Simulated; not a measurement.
# SiPH3 (singlet): one geometry, many settings at a displaced geometry (v1)

Aim: run SiPH3 (singlet) at one geometry under a spread of methods and options, and see what each costs and gives.

Method: the settings change from run to run; program: unnamed code, Gaussian basis.

9 further runs of the same task are left out: 9 set aside as unsound or not needed. Runs told in other sessions of the task aren't counted.

### Step 1. The system

The geometry is a PBE0/def2-TZVP stationary point (not a proven minimum) with its atoms shifted at random (size 0.040 Å).

5 atoms, charge 0, spin multiplicity 1.

Atoms are counted from 1 here; the program's logs count them from 0.

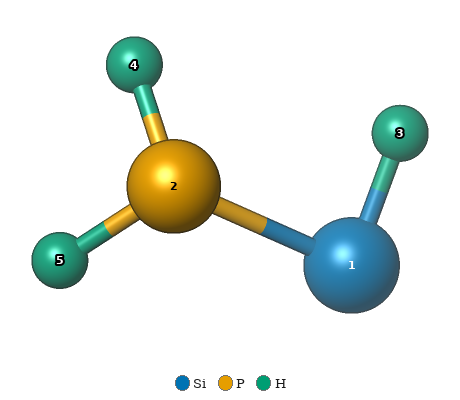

The geometry (silicon blue, phosphorus amber, hydrogen teal); atoms are numbered from 1 in the order of the file.

### Step 2. CCSD(T) on RHF/def2-SVP

The input, in.yaml:

```yaml
crystal:
  periodic: [false, false, false]
  atoms:
    - {symbol: Si, position_ang: [-0.040246, 0.089273, 1.179985]}
    - {symbol: P, position_ang: [0.075037, -0.035662, -0.999079]}
    - {symbol: H, position_ang: [0.066691, -1.390483, 1.148481]}
    - {symbol: H, position_ang: [-0.659098, -1.102964, -1.637295]}
    - {symbol: H, position_ang: [-0.592041, 1.101816, -1.689146]}
basis:
  gaussian: {orbitals: def2-SVP}
magnetization: {spin_polarized: false}
correlation: {method: ccsd_t, electrons: outside_noble_gas}
accuracy: high
```

Command:

```console
$ dft run in.yaml --threads 1 --pin off --events-out ev --progress --plain --max-ram 2393MiB
```

Output, shortened:

```text
Functional definition: HF
  name "HF"
  cite "Fock, Z. Phys. 61, 126 (1930) doi:10.1007/BF01340294"
  parent pbe
[...]
1004 factors; integrals over basis functions are off by at most 3.7e-9 eV
[...]
mean field -17174.49354446 eV, -631.1509964689 hartree, gradient 1.0e-8 eV, S^2 0.000000; 0 other end points of the search recorded, 0 dependent functions left out; unrestricted orbitals would lower it
10 core orbitals not correlated: weight in the atoms' cores, before any rotation towards them, 1.000 or more for the frozen orbitals, at most 0.000 for the correlated occupied ones
reference -17174.49354446 eV, -631.1509964689 hartree; 6, 6 occupied and 35, 35 virtual orbitals, 1004 factors
second order -5.65218018 eV of doubles, -0.00000000 eV of singles
cycle   1  -6.43240374 eV  change   -7.8e-1 eV  update   8.5e-2
[...]
cycle  25  -6.79146406 eV  change  -5.5e-10 eV  update   1.2e-9
perturbative correction -0.23596136 eV, -0.0086714200 hartree
Total energy: -17181.52096987 eV, -631.4092495896 hartree
```

Run time: 1.6 s. Hardware: 1 thread of Arm Neoverse V1, shared host.

From the report: correlation -7.0274 eV; T1 0.021; largest double amplitude 0.08.

### Step 3. NEVPT2(4,2)/cc-pVDZ

in.yaml, as its differences from that of step 2:

```diff
@@ -9,5 +9,4 @@
 basis:
-  gaussian: {orbitals: def2-SVP}
-magnetization: {spin_polarized: false}
-correlation: {method: ccsd_t, electrons: outside_noble_gas}
-accuracy: high
+  gaussian: {orbitals: cc-pVDZ, fitting: {mean_field: def2-universal-jkfit}}
+correlation: {method: sc_nevpt2, electrons: outside_noble_gas, active_space: {window: {electrons: 4, orbitals: 2}}}
+scf: {lower_state_search: off}
```

Same command.

Output, shortened:

```text
Functional definition: HF
  name "HF"
  cite "Fock, Z. Phys. 61, 126 (1930) doi:10.1007/BF01340294"
  parent pbe
[...]
310 factors; integrals over basis functions are off by at most 4.1e-1 eV
[...]
mean field -17179.98511998 eV, -631.3528081471 hartree, gradient 2.6e-6 eV, S^2 0.000000; 0 other end points of the search recorded, 0 dependent functions left out
reference -17179.98511998 eV, -631.3528081471 hartree; 16, 16 occupied and 35, 35 virtual orbitals, 310 factors
state -17179.98511998 eV, -631.3528081471 hartree
state -17179.98511998 eV, -631.3528081471 hartree; corrected -17185.51557641 eV, -631.5560486723 hartree
WARN: 2 active orbitals are nearly empty or full. The corrections depend on them more than the energy does, and are more stable in an active space without them
Total energy: -17185.51557641 eV, -631.5560486723 hartree
Checks for a lower state left out: stability, starts, cluster_reference, orbital_swaps, neighbouring_geometries, increment
```

It took 0.36 s on 1 thread of Arm Neoverse V1, shared host.

From the report: 1 determinant; active occupations 2.00, 2.00. The report marks this result as in doubt.

### Step 4. MP2 on UHF/cc-pVDZ

in.yaml, as its differences from that of step 3:

```diff
@@ -9,4 +9,4 @@
 basis:
-  gaussian: {orbitals: cc-pVDZ, fitting: {mean_field: def2-universal-jkfit}}
-correlation: {method: sc_nevpt2, electrons: outside_noble_gas, active_space: {window: {electrons: 4, orbitals: 2}}}
-scf: {lower_state_search: off}
+  gaussian: {orbitals: cc-pVDZ}
+magnetization: {spin_polarized: true, initial_magnetization: 0}
+correlation: {method: mp2, electrons: all}
```

Launched as before.

Output:

```text
Functional definition: HF
  name "HF"
  cite "Fock, Z. Phys. 61, 126 (1930) doi:10.1007/BF01340294"
  parent pbe
  exchange = exact_x
  correlation = 0
508 factors; integrals over basis functions are off by at most 1.3e-3 eV
mean field evaluation 1: about -17179.2634 eV, gradient 7.3e0 eV
mean field evaluation 2: about -17179.2676 eV, gradient 7.3e0 eV
mean field evaluation 4: about -17179.9749 eV, gradient 7.7e-1 eV
mean field evaluation 8: about -17179.9847 eV, gradient 3.3e-3 eV
mean field evaluation 16: about -17179.9874 eV, gradient 8.4e-2 eV
mean field evaluation 32: about -17179.8254 eV, gradient 1.4e0 eV
mean field -17179.98855425 eV, -631.3529343542 hartree, gradient 1.8e-6 eV, S^2 0.090768; 3 other end points of the search recorded, 0 dependent functions left out
reference -17179.98855425 eV, -631.3529343542 hartree; 16, 16 occupied and 35, 35 virtual orbitals, 508 factors
second order -6.05868083 eV of doubles, -0.00000000 eV of singles
Total energy: -17186.04723508 eV, -631.5755867678 hartree
```

Run time: 0.91 s. Hardware: 1 thread of Arm Neoverse V1, shared host.

From the report: ⟨S²⟩ of the determinant 0.091 (pure singlet: 0.00).

### Step 5. CASSCF(8,5)/cc-pVDZ

in.yaml, as its differences from that of step 4:

```diff
@@ -10,3 +10,4 @@
   gaussian: {orbitals: cc-pVDZ}
-magnetization: {spin_polarized: true, initial_magnetization: 0}
-correlation: {method: mp2, electrons: all}
+correlation: {active_space: {window: {electrons: 8, orbitals: 5}}}
+scf: {lower_state_search: full}
+output: {forces: true}
```

Same command.

Output, shortened:

```text
Functional definition: HF
  name "HF"
  cite "Fock, Z. Phys. 61, 126 (1930) doi:10.1007/BF01340294"
  parent pbe
[...]
508 factors; integrals over basis functions are off by at most 1.3e-3 eV
[...]
mean field -17179.98473179 eV, -631.3527938813 hartree, gradient 2.2e-6 eV, S^2 0.000000; 0 other end points of the search recorded, 0 dependent functions left out
reference -17179.98473179 eV, -631.3527938813 hartree; 16, 16 occupied and 35, 35 virtual orbitals, 508 factors
state -17180.46814659 eV, -631.3705590475 hartree
[...]
Total energy: -17180.46814659 eV, -631.3705590475 hartree
Atom 0 at    -0.040246     0.089273     1.179985 Å, force    -0.200185     0.368951     0.345574 eV/Å
Atom 1 at     0.075037    -0.035662    -0.999079 Å, force    -1.026304     0.958297    -2.246949 eV/Å
Atom 2 at     0.066691    -1.390483     1.148481 Å, force     0.053108    -0.680902     0.367191 eV/Å
Atom 3 at    -0.659098    -1.102964    -1.637295 Å, force     0.395388     0.422364     0.671807 eV/Å
Atom 4 at    -0.592041     1.101816    -1.689146 Å, force     0.777993    -1.068709     0.862377 eV/Å
Dipole moment:    -0.180788    -0.047698     0.001515 e Å
```

It took 1.9 s on 1 thread of Arm Neoverse V1, shared host.

From the report: 25 determinants; active occupations 2.00, 2.00, 2.00, 1.93, 0.07.

### Step 6. BCCD/def2-mTZVP

in.yaml, as its differences from that of step 5:

```diff
@@ -9,5 +9,5 @@
 basis:
-  gaussian: {orbitals: cc-pVDZ}
-correlation: {active_space: {window: {electrons: 8, orbitals: 5}}}
-scf: {lower_state_search: full}
-output: {forces: true}
+  gaussian: {orbitals: def2-mTZVP, fitting: {mean_field: def2-universal-jkfit}}
+magnetization: {spin_polarized: false}
+hamiltonian: {xc: {name: r2SCAN}}
+correlation: {method: bccd, electrons: valence}
```

Same command.

Output, shortened:

```text
Functional definition: r2SCAN
  name "r2SCAN"
  cite "Furness, Kaplan, Ning, Perdew & Sun, J. Phys. Chem. Lett. 11, 8208 (2020) doi:10.1021/acs.jpclett.0c02405"
  cite "Furness, Kaplan, Ning, Perdew & Sun, J. Phys. Chem. Lett. 11, 9248 (2020) doi:10.1021/acs.jpclett.0c03077"
  parent r2scan
[...]
310 factors; integrals over basis functions are off by at most 7.7e-1 eV
[...]
mean field -17211.90497156 eV, -632.5258410568 hartree, gradient 8.7e-6 eV, S^2 0.000000; 0 other end points of the search recorded, 0 dependent functions left out
10 core orbitals not correlated: weight in the atoms' cores, before any rotation towards them, 1.000 or more for the frozen orbitals, at most 0.000 for the correlated occupied ones
reference -17179.39096847 eV, -631.3309734818 hartree; 6, 6 occupied and 37, 37 virtual orbitals, 310 factors
second order -5.26132741 eV of doubles, -0.25762503 eV of singles
cycle   1  -5.95249249 eV  change   -4.4e-1 eV  update   8.5e-2
[...]
cycle  10  -6.27770181 eV  change    4.0e-6 eV  update   1.3e-5
Total energy: -17185.66867028 eV, -631.5616747681 hartree
```

Wall time 3.1 s (1 thread of Arm Neoverse V1, shared host).

From the report: correlation -6.2777 eV; largest double amplitude 0.08.

### Step 7. CCSD on RHF/6-31++G**

in.yaml, as its differences from that of step 6:

```diff
@@ -9,5 +9,6 @@
 basis:
-  gaussian: {orbitals: def2-mTZVP, fitting: {mean_field: def2-universal-jkfit}}
+  gaussian: {orbitals: "6-31++G**"}
 magnetization: {spin_polarized: false}
-hamiltonian: {xc: {name: r2SCAN}}
-correlation: {method: bccd, electrons: valence}
+correlation: {method: ccsd, electrons: outside_noble_gas}
+scf: {lower_state_search: full}
+output: {forces: true}
```

Same command.

Output, shortened:

```text
Functional definition: HF
  name "HF"
  cite "Fock, Z. Phys. 61, 126 (1930) doi:10.1007/BF01340294"
  parent pbe
[...]
558 factors; integrals over basis functions are off by at most 2.1e-3 eV
[...]
mean field -17179.10868026 eV, -631.3205995814 hartree, gradient 4.5e-6 eV, S^2 0.000000; 0 other end points of the search recorded, 0 dependent functions left out; unrestricted orbitals would lower it
10 core orbitals not correlated: weight in the atoms' cores, before any rotation towards them, 1.000 or more for the frozen orbitals, at most 0.000 for the correlated occupied ones
reference -17179.10868026 eV, -631.3205995814 hartree; 6, 6 occupied and 48, 48 virtual orbitals, 558 factors
second order -5.37700346 eV of doubles, -0.00000000 eV of singles
cycle   1  -6.10520110 eV  change   -7.3e-1 eV  update   8.4e-2
[...]
cycle  13  -6.45528985 eV  change    2.6e-6 eV  update   1.9e-6
[...]
Total energy: -17185.56397011 eV, -631.5578271077 hartree
Atom 0 at    -0.040246     0.089273     1.179985 Å, force    -0.082597     0.370821     0.067329 eV/Å
Atom 1 at     0.075037    -0.035662    -0.999079 Å, force    -1.257259     0.779092    -1.683708 eV/Å
Atom 2 at     0.066691    -1.390483     1.148481 Å, force     0.027324    -0.530834     0.187109 eV/Å
Atom 3 at    -0.659098    -1.102964    -1.637295 Å, force     0.502236     0.541868     0.570274 eV/Å
Atom 4 at    -0.592041     1.101816    -1.689146 Å, force     0.810296    -1.160947     0.858997 eV/Å
Dipole moment:    -0.179435    -0.053565    -0.053007 e Å
```

Run time: 2.6 s. Hardware: 1 thread of Arm Neoverse V1, shared host.

From the report: correlation -6.4553 eV; T1 0.022; largest double amplitude 0.07.

### Step 8. All runs side by side

 † marks a result that the program doubts.

```tsv
level	correlated	functions	energy (eV)	time
CCSD(T) on RHF/def2-SVP	outside noble gas	51	-17181.5210	1.6 s
NEVPT2(4,2)/cc-pVDZ †	outside noble gas	51	-17185.5156	0.36 s
MP2 on UHF/cc-pVDZ	all	51	-17186.0472	0.91 s
CASSCF(8,5)/cc-pVDZ		51	-17180.4681	1.9 s
BCCD/def2-mTZVP (on r2SCAN orbitals)	valence	53	-17185.6687	3.1 s
CCSD on RHF/6-31++G**	outside noble gas	64	-17185.5640	2.6 s
```

### Step 9. Outcome

| quantity | value |
| --- | --- |
| runs | 6 |
| quickest | NEVPT2(4,2)/cc-pVDZ †, 0.36 s |
| slowest | BCCD/def2-mTZVP (on r2SCAN orbitals), 3.1 s |

**Reading.** Total energies in different bases, with other cores or another treatment of relativity can't be set against each other. BCCD/def2-mTZVP (on r2SCAN orbitals) took 9 times as long as NEVPT2(4,2)/cc-pVDZ †; the jobs differ in more than the method.
